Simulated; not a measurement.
# C₂H₁₂BNSi (charge −1): single-point calculation

C₂H₁₂BNSi, charge −1, multiplicity 2, computed with ROKS r2SCANh/def2-SVPD.

The geometry comes from this level: PBE0-D4/def2-TZVP.

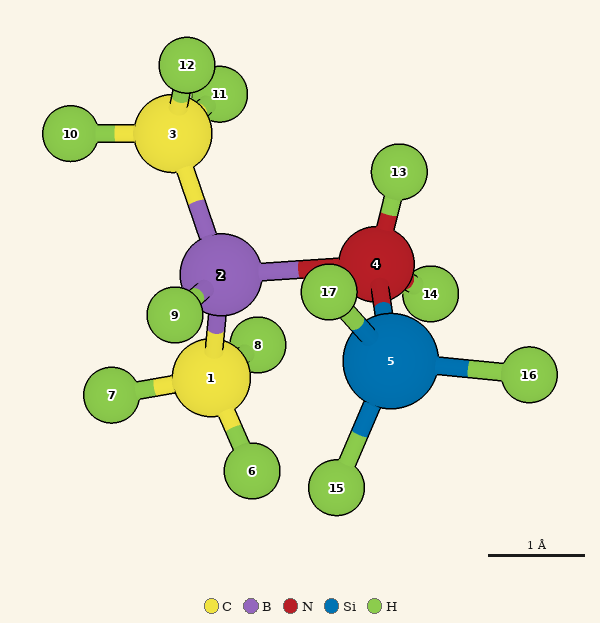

Fig. 1: The structure as given in the input (ball-and-stick view, seen at a tilt; atoms are numbered from 1 in the order of the input).

The input
```yaml
crystal:
  periodic: [false, false, false]
  atoms:
    - {symbol: C, position_ang: [-0.008985, 0.823404, -1.589968]}
    - {symbol: B, position_ang: [0.526271, 0.166700, -0.224716]}
    - {symbol: C, position_ang: [1.753887, -0.858493, -0.365028]}
    - {symbol: N, position_ang: [-0.767644, -0.689274, 0.421968]}
    - {symbol: Si, position_ang: [-1.413271, 0.406790, 1.684032]}
    - {symbol: H, position_ang: [-0.896735, 1.456058, -1.462932]}
    - {symbol: H, position_ang: [0.760237, 1.464625, -2.030810]}
    - {symbol: H, position_ang: [-0.252111, 0.067323, -2.349717]}
    - {symbol: H, position_ang: [0.727306, 1.015823, 0.648992]}
    - {symbol: H, position_ang: [2.646052, -0.341298, -0.731473]}
    - {symbol: H, position_ang: [1.547371, -1.664672, -1.082213]}
    - {symbol: H, position_ang: [2.042988, -1.329210, 0.583588]}
    - {symbol: H, position_ang: [-0.432195, -1.566230, 0.810170]}
    - {symbol: H, position_ang: [-1.432467, -0.921135, -0.310187]}
    - {symbol: H, position_ang: [-1.671840, 1.724755, 1.076605]}
    - {symbol: H, position_ang: [-2.701315, -0.173118, 2.163057]}
    - {symbol: H, position_ang: [-0.446546, 0.417552, 2.798733]}
basis:
  gaussian: {orbitals: def2-SVPD}
total_charge: -1
magnetization: {spin_polarized: false, initial_magnetization: 1}
hamiltonian: {xc: {name: r2SCANh}}
accuracy: high
```

Run on 4 threads of Arm Neoverse V2, 23 GiB of memory available, shared host.

Run as:
```bash
dft run in.yaml --threads 4 --pin off --events-out ev --progress --plain --max-ram 11315MiB
```

Output
```
Functional definition: r2SCANh
  name "r2SCANh"
  cite "Bursch, Neugebauer, Ehlert & Grimme, J. Chem. Phys. 156, 134105 (2022) doi:10.1063/5.0086040"
  cite "Furness, Kaplan, Ning, Perdew & Sun, J. Phys. Chem. Lett. 11, 8208 (2020) doi:10.1021/acs.jpclett.0c02405"
  cite "Furness, Kaplan, Ning, Perdew & Sun, J. Phys. Chem. Lett. 11, 9248 (2020) doi:10.1021/acs.jpclett.0c03077"
  parent r2scan
  parameter a = 0.1
  parameter k0 = 0.174
  parameter k1 = 0.065
  parameter a1 = 4.9479
  exchange = (1 - a)*r2scan_x(k0 = k0, k1 = k1, a1 = a1) + a*exact_x
  correlation = r2scan_c
4116 factors; integrals over basis functions are off by at most 3.8e-9 eV
mean field evaluation 1: about -12297.6420 eV, gradient 5.1e1 eV
mean field evaluation 2: about -12297.7147 eV, gradient 5.1e1 eV
mean field evaluation 4: about -12304.3762 eV, gradient 7.4e0 eV
mean field evaluation 8: about -12304.5671 eV, gradient 2.7e-1 eV
mean field evaluation 16: about -12304.5684 eV, gradient 4.3e-3 eV
mean field evaluation 32: about -12304.5684 eV, gradient 7.1e-8 eV
mean field -12304.56835172 eV, -452.1845465898 hartree, gradient 7.1e-8 eV, S^2 0.750000; 8 other end points of the search recorded, 0 dependent functions left out
reference -12304.56835968 eV, -452.1845468824 hartree; 26, 25 occupied and 174, 175 virtual orbitals, 4116 factors
Total energy: -12304.56835968 eV, -452.1845468824 hartree
```

Summary

| quantity | value |
| --- | --- |
| outcome | converged |
| total energy | −12304.5684 eV |
| ⟨S²⟩ | 0.750 |
| SCF solution under orbital rotations | stable |
| wall time | 53 s (CPU time 3.4 min) |
| peak memory | 1.8 GiB |
